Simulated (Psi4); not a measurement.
# CHP (methylidynephosphane), step by step

Wanted: a geometry optimisation (BP86/6-31G), then the harmonic vibrations, then a single-point energy (FNO-CCSD(T)/cc-pVTZ), then the excited states (TDA-BP86/6-31G) of CHP (methylidynephosphane). 

The calculation is run with Psi4 1.11.

**Experimental background.**

NIST CCCBDB quotes, for the gas: dipole moment 0.39 D.

The runs below are set against these values where they give the same quantity.

**1. Starting point**

CHP has 3 atoms, charge 0, and is taken as a singlet. As SMILES, `C#P`. The coordinates come from a GFN2-xTB relaxation. The run starts from this shape.

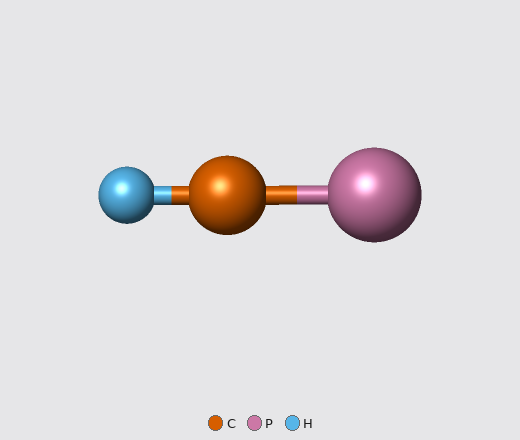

The structure, seen from a chosen angle (carbon orange, phosphorus pink, hydrogen blue).

**2. A geometry optimisation at BP86/6-31G (density fitting) (run 1)**

Contents of calc.inp:

```
memory 1600 MB

molecule geom {
  0 1
  C     -0.137100     0.059840    -0.066440
  P      1.149220    -0.512680     0.574210
  H     -1.012120     0.452840    -0.507770
}

set {
  basis 6-31G
  reference rks
  geom_maxiter 60
}

E = optimize('bp86')
print_variables()
```

Started as:

```sh
$ psi4 calc.inp calc.out -n 1
```

calc.out:

```text
[...]
  Running in cs symmetry.
[...]
  Nuclear repulsion =   36.845191637469398
[...]
  Multiplicity = 1
[...]
  Nalpha       = 11
  Nbeta        = 11
[...]
    Number of basis functions: 24
[...]
   @DF-RKS iter   1:  -379.68863960303338   -2.80866e-02   3.73861e-02 DIIS/ADIIS
[...]
   @DF-RKS iter   6:  -379.98060522690787   -2.04636e-12   4.19893e-09 DIIS
[...]
    Orbital Energies [Eh]
    ---------------------
    Doubly Occupied:
       1Ap   -76.377251     2Ap    -9.961351     3Ap    -6.337285
       4Ap    -4.553228     1App   -4.553228     5Ap    -4.552169
       6Ap    -0.665795     7Ap    -0.501542     8Ap    -0.322165
       2App   -0.260725     9Ap    -0.260725
[...]
  @DF-RKS Final Energy:  -379.98060522690787
   => Energetics <=
    Nuclear Repulsion Energy =             35.9221043145775880
    One-Electron Energy =                -594.5016785332369409
    Two-Electron Energy =                 207.5514444407501173
    DFT Exchange-Correlation Energy =     -28.9524754489986265
    Empirical Dispersion Energy =           0.0000000000000000
    VV10 Nonlocal Energy =                  0.0000000000000000
    Total Energy =                       -379.9806052269078691
[...]
  -Total Gradient:
     Atom            X                  Y                   Z
    ------   -----------------  -----------------  -----------------
       1       -0.000060798363     0.000012535138     0.000000000000
       2        0.000029445548     0.000002018017     0.000000000000
       3        0.000018124167    -0.000034877902     0.000000000000
[...]
```

Standard output:

```text
Optimizer: Optimization complete!
```

Run time: 3.9 s. Hardware: 1 thread of Intel Xeon 6975P-C (Granite Rapids), shared host; peak memory 0.26 GiB.

The path in brief:

```
step  energy from the first frame kept (eV)  largest force (eV/Å)
   0                                 0.0000                2.2137
   1                                -0.0559                0.1967
   2                                -0.0563                0.0166
   3                                -0.0563                0.0032
```

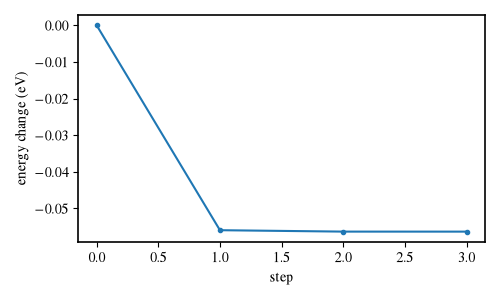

Energy along the run.

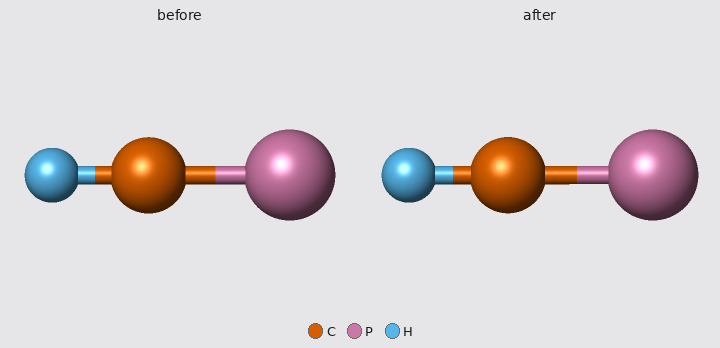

Before and after, at one scale.

After the run. Bond lengths: C1–P2 1.587 Å, C1–H3 1.083 Å. Angles: P2–C1–H3 179.9°.

**3. The harmonic vibrations at BP86/6-31G (density fitting) (run 2)**

Contents of chp.inp:

```
memory 1600 mb

molecule system {
  0 1
  C      0.000000     0.000000    -0.167814
  P      0.000000     0.000000     1.418786
  H      0.000000     0.000000    -1.250972
  units angstrom
}

set basis 6-31G
set t 298.15
set rotational_symmetry_number 1

freq('bp86')
print_variables()
```

Started as:

```sh
$ psi4 chp.inp chp.out -n 1
```

chp.out:

```text
[...]
  Running in c2v symmetry.
[...]
  Nuclear repulsion =   35.922092836104696
[...]
  Multiplicity = 1
[...]
  Nalpha       = 11
  Nbeta        = 11
[...]
    Number of basis functions: 24
[...]
   @DF-RKS iter   1:  -379.71307452840233   -9.68897e-02   4.49468e-02 ADIIS/DIIS
[...]
  Running in cs symmetry.
[...]
   @DF-RKS iter  11:  -379.98060511228283   -3.97904e-13   2.31272e-09 DIIS
[...]
  @DF-RKS Final Energy:  -379.98060511228283
   => Energetics <=
    Nuclear Repulsion Energy =             35.9220828935184073
    One-Electron Energy =                -594.5016372803104332
    Two-Electron Energy =                 207.5514233578979315
    DFT Exchange-Correlation Energy =     -28.9524740833888004
    Empirical Dispersion Energy =           0.0000000000000000
    VV10 Nonlocal Energy =                  0.0000000000000000
    Total Energy =                       -379.9806051122828308
[...]
  -Total Gradient:
     Atom            X                  Y                   Z
    ------   -----------------  -----------------  -----------------
       1        0.000000000000    -0.000110891701     0.000024625195
       2        0.000000000000     0.000045154674    -0.000017539242
       3        0.000000000000     0.000065967309     0.000017164369
[...]
  ==> Harmonic Vibrational Analysis <==
[...]
  Freq [cm^-1]                 672.4106            672.4106           1221.8041
[...]
  IR activ [km/mol]            94.7671             94.7671              0.1789
[...]
  Freq [cm^-1]                3304.6052
[...]
  IR activ [km/mol]             9.6445
[...]
  Total E_0, Enthalpy at 0 [K]                                                         -379.96722962 [Eh]
[...]
  Total H, Enthalpy at  298.15 [K]                                                     -379.96366112 [Eh]
[...]
```

Run time: 9.3 s. Hardware: 1 thread of Intel Xeon 6975P-C (Granite Rapids), shared host; peak memory 0.25 GiB.

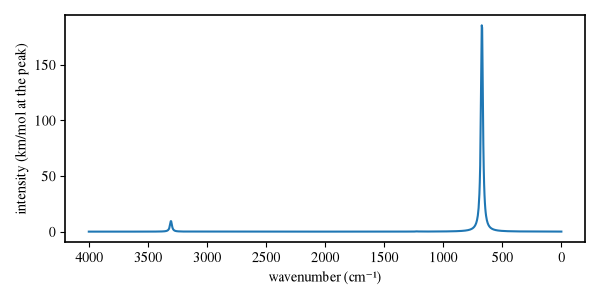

Harmonic infrared spectrum, unscaled, lines broadened by 10 cm⁻¹.

**4. A single-point energy at FNO-CCSD(T)/cc-pVTZ (run 3)**

Contents of job.inp:

```
memory 1600 mb

molecule m {
  C     -0.30027181     0.13352427    -0.14936017
  P      2.19049116    -0.97796917     1.09567832
  H     -1.99933024     0.89333401    -1.00116934
  units au
}

set basis cc-pVTZ
set scf_type pk
set freeze_core true

e_tot, wfn = energy("fno-ccsd(t)", return_wfn=True)
```

Started as:

```sh
$ psi4 -n 1 job.inp job.out
```

job.out:

```text
[...]
  Running in cs symmetry.
[...]
  Nuclear repulsion =   35.922093397477390
[...]
  Multiplicity = 1
[...]
  Nalpha       = 11
  Nbeta        = 11
[...]
    Number of basis functions: 78
[...]
   @RHF iter   1:  -379.10132129203174   -7.62979e-01   4.63650e-03 ADIIS/DIIS
[...]
   @RHF iter  10:  -379.14474219266361   -8.12861e-12   7.38168e-09 DIIS
[...]
  @RHF Final Energy:  -379.14474219266361
   => Energetics <=
    Nuclear Repulsion Energy =             35.9220933974773899
    One-Electron Energy =                -594.4164211179818267
    Two-Electron Energy =                 179.3495855278408158
    Total Energy =                       -379.1447421926636139
[...]
 Multipole Moments:
 ------------------------------------------------------------------------------------
     Multipole            Electronic (a.u.)      Nuclear  (a.u.)        Total (a.u.)
 ------------------------------------------------------------------------------------
 L = 1.  Multiply by 2.5417464519 to convert [e a0] to [Debye]
 Dipole X            :         -1.2729466            1.3719982            0.0990515
 Dipole Y            :         -1.9337085            2.0829689            0.1492603
 Dipole Z            :          0.0000000            0.0000000            0.0000000
 Magnitude           :                                                    0.1791364
[...]
      * MP2 total energy:                   -379.451152368372
[...]
      * MP2 total energy:                   -379.451152368372
[...]
      * MP3 total energy:                   -379.458412878661
[...]
      * CCSD total energy:                  -379.461669938567
[...]
      * CCSD(T) total energy                -379.482847302147
[...]
```

It took 6 s on 1 thread of Intel Xeon 6975P-C (Granite Rapids), shared host; peak memory 0.46 GiB.

**5. The excited states at TDA-BP86/6-31G (density fitting, save jk yes) (run 4)**

Contents of input.inp:

```
memory 1600 mb

molecule m {
  C     -0.158897     0.070658    -0.079038
  P      1.159158    -0.517519     0.579808
  H     -1.058000     0.472732    -0.529796
  symmetry c1
}

set basis 6-31G
set save_jk true

from psi4.driver.procrouting.response.scf_response import tdscf_excitations
result, w = energy('bp86', return_wfn=True)
states = tdscf_excitations(w, states=4, tda=True)
```

Started as:

```sh
$ psi4 -n 1 input.inp input.out
```

input.out:

```text
[...]
  Running in c1 symmetry.
[...]
  Nuclear repulsion =   35.922093362335126
[...]
  Multiplicity = 1
[...]
  Nalpha       = 11
  Nbeta        = 11
[...]
    Number of basis functions: 24
[...]
   @DF-RKS iter   1:  -379.71307461748307   -9.68897e-02   2.93735e-02 DIIS/ADIIS
[...]
   @DF-RKS iter   9:  -379.98060522711762   -1.08150e-09   1.09232e-07 DIIS
[...]
  @DF-RKS Final Energy:  -379.98060522711762
   => Energetics <=
    Nuclear Repulsion Energy =             35.9220933623351257
    One-Electron Energy =                -594.5016524791627717
    Two-Electron Energy =                 207.5514290813582647
    DFT Exchange-Correlation Energy =     -28.9524751916481975
    Empirical Dispersion Energy =           0.0000000000000000
    VV10 Nonlocal Energy =                  0.0000000000000000
    Total Energy =                       -379.9806052271176213
[...]
 Multipole Moments:
 ------------------------------------------------------------------------------------
     Multipole            Electronic (a.u.)      Nuclear  (a.u.)        Total (a.u.)
 ------------------------------------------------------------------------------------
 L = 1.  Multiply by 2.5417464519 to convert [e a0] to [Debye]
 Dipole X            :         -1.1661328            1.3719985            0.2058656
 Dipole Y            :         -1.7714289            2.0829687            0.3115398
 Dipole Z            :          0.0000000            0.0000000            0.0000000
 Magnitude           :                                                    0.3734136
[...]
                                    Excitation Energy         Total Energy        Oscillator Strength             Rotatory Strength
[...]
Excited State    1 (1 A):   0.17718 au   257.17 nm f = 0.0000
[...]
Excited State    2 (1 A):   0.19027 au   239.47 nm f = 0.0000
[...]
```

Run time: 2.2 s. Hardware: 1 thread of Intel Xeon 6975P-C (Granite Rapids), shared host; peak memory 0.24 GiB.

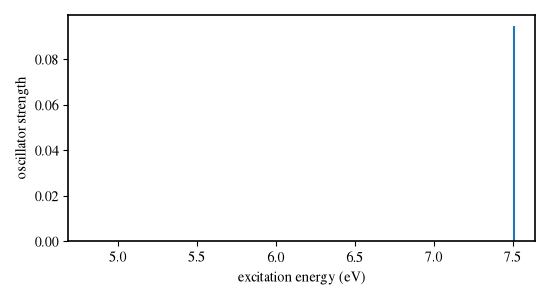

Vertical excitations as sticks.

The roots found:

```
excited state  energy (eV)  strength  label
            1        4.821    0.0000    A 1
            2        5.177    0.0000    A 1
            3        5.177    0.0000    A 1
            4        7.508    0.0948    A 1
```

**6. What came out**

| quantity | value |
| --- | --- |
| run 1, BP86/6-31G: total energy at the end | -379.98061 Eh |
| run 1, BP86/6-31G: dipole moment | 0.95 D |
| run 1, BP86/6-31G: HOMO energy | -7.09 eV |
| run 1, BP86/6-31G: LUMO energy | -2.27 eV |
| run 1, BP86/6-31G: HOMO–LUMO gap | 4.82 eV |
| run 2, BP86/6-31G: lowest harmonic wavenumber | 672 cm⁻¹ |
| run 2, BP86/6-31G: highest harmonic wavenumber | 3305 cm⁻¹ |
| run 2, BP86/6-31G: zero-point energy | 35.1 kJ/mol |
| run 2, BP86/6-31G: ideal-gas entropy at 298.15 K (symmetry number 1 as used) | 51.5 cal/(mol K) |
| run 3, FNO-CCSD(T)/cc-pVTZ: total energy | -379.48285 Eh |
| run 3, FNO-CCSD(T)/cc-pVTZ: HOMO energy (Hartree–Fock orbitals) | -10.19 eV |
| run 3, FNO-CCSD(T)/cc-pVTZ: LUMO energy (Hartree–Fock orbitals) | 1.96 eV |
| run 3, FNO-CCSD(T)/cc-pVTZ: HOMO–LUMO gap (Hartree–Fock orbitals) | 12.14 eV |
| run 3, FNO-CCSD(T)/cc-pVTZ: correlation energy (6 core orbitals frozen) | -338.1 mEh |
| run 3, FNO-CCSD(T)/cc-pVTZ: (T) correction | -21.18 mEh |
| run 3, FNO-CCSD(T)/cc-pVTZ: T1 diagnostic | 0.018 |
| run 4, TDA-BP86/6-31G: ground-state or mean-field energy | -379.98061 Eh |
| run 4, TDA-BP86/6-31G: dipole moment (BP86 Kohn–Sham density) | 0.95 D |
| run 4, TDA-BP86/6-31G: HOMO energy (BP86 Kohn–Sham orbitals) | -7.09 eV |
| run 4, TDA-BP86/6-31G: LUMO energy (BP86 Kohn–Sham orbitals) | -2.27 eV |
| run 4, TDA-BP86/6-31G: HOMO–LUMO gap (BP86 Kohn–Sham orbitals) | 4.82 eV |
| run 4, TDA-BP86/6-31G: lowest excitation energy | 4.82 eV |

**Reading.** The optimisation (run 1, BP86/6-31G) took 4 steps and changed the energy by -0.056 eV. All 4 modes (run 2, BP86/6-31G) are real, so the shape is a minimum at this level. At BP86/6-31G: Experiment gives 0.39 D for the dipole moment (NIST CCCBDB), so the computed value is 0.56 D (143 %) too high. The triples (run 3, FNO-CCSD(T)/cc-pVTZ) make up 6.3 % of the correlation energy. The brightest of the 4 transitions from the ground state lies at 7.51 eV (165 nm, f = 0.095); the lowest, at 4.82 eV, has f = 0.000. Roots above 7.1 eV lie over the negative of the HOMO energy, where those of Rydberg kind are poorly described; valence roots are less touched.
